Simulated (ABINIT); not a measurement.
# BP (scaled on purpose to 0.92 of the tabulated volume): shift of the fundamental gap against temperature, fitted and tested on a withheld row

System: BP (scaled on purpose to 0.92 of the tabulated volume), 1 B and 1 P in the cell, space group F-43m. Cell as run: a = 3.121, b = 3.121, c = 3.121 Å, angles 60.0, 60.0, 60.0°, 2 atoms.

Method: DFT LDA, scalar-relativistic, plane waves, PseudoDojo norm-conserving pseudopotentials (ABINIT 10.8.3). Settings shared by all rows: cutoff 38 Ha, 24×24×24 k-mesh, fixed occupations, 4×4×4 q-mesh, fine mesh 24×24×24, 14 bands, sternheimer 1, zcut 0.01 eV, froehlich correction on.

Non-adiabatic Allen-Heine-Cardona theory, fixed cell.

Results; the value marked ? is withheld:

```
temperature (K)  shift of the fundamental gap (meV)
              0                                -101
            100                                -102
            200                                -108
            300                                -119
            400                                   ?
            500                                -150
            600                                -169
            700                                -189
            800                                -211
```

Fit the rows given and predict the shift of the fundamental gap at temperature = 400 K.

**Law.** In a one-oscillator model the gap shift follows the Bose–Einstein number n = 1/(exp(Θ/T) − 1). A scan over Θ on the fitted rows gives the least misfit at Θ = 720 K, and the rest is a straight line in n. In symbols, ΔE = c0 + c1 n, with shift of the fundamental gap in meV.

**Fit.** Least squares on 8 rows: the means are 0.263961 for n and -143.625 for the value; the sums about the means are Sxx = 0.514551 and Sxy = -80.8369. So c1 = Sxy/Sxx = -157.1 and c0 = -143.625 − c1 × 0.263961 = -102.16.

```
temperature (K)         n  computed     fit  computed − fit
              0         0      -101  -102.2             1.2
            100  7.471e-4      -102  -102.3             0.3
            200  0.028091      -108  -106.6            -1.4
            300  0.099769      -119  -117.8            -1.2
            500   0.31049      -150  -150.9             0.9
            600   0.43101      -169  -169.9             0.9
            700   0.55646      -189  -189.6             0.6
            800   0.68512      -211  -209.8            -1.2
```

An adiabatic single oscillator would have c0 = c1/2 = -78.5 meV; the fit has c0 = -102 meV. The two need not agree: several modes take part, and in a polar crystal a non-adiabatic part adds to the shift at all temperatures.

**Prediction.** At temperature = 400 K, n = 0.19803, so the law predicts -133.3 meV. The computed value is -132 meV, 1.3 above the prediction (1.0 % of it). The row lies between fitted rows, so this is an interpolation. The miss is 1.3 times the rms residual of the fit, 1.0.

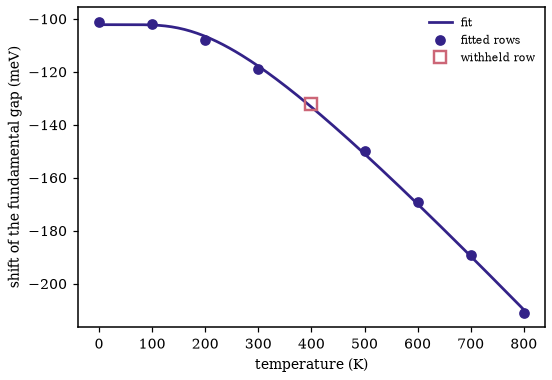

The rows, the fitted law and the withheld row.

Wall times in the study that this comes from, which may hold more runs than are used here (ABINIT, LDA, BP, 2 atoms, cutoff 38 Ha, q-mesh 4×4×4), all on 4 MPI ranks of Arm Neoverse V1, shared host:

| run | k-mesh | dense mesh | wall time |
| --- | --- | --- | --- |
| phonons and first-order potentials by linear response | 8×8×8 | – | 13 min |
| electron-phonon self-energy | 24×24×24 | 24×24×24 | 3 min |

Each time is that of one step. Some steps read the files of earlier runs, which need not all be listed here.

[Launcher and loader lines and one remark on files are left out of these logs.]

[Logs are printed without paths, hosts, clocks, repeated set-up lines and the standing remarks that a program may print on its own settings, such as how far it seeks lower states.]

[Hosts, paths, dates, database ids (printed as entryN), source tags and the programs' standing remarks are cut or masked in the printed files.]
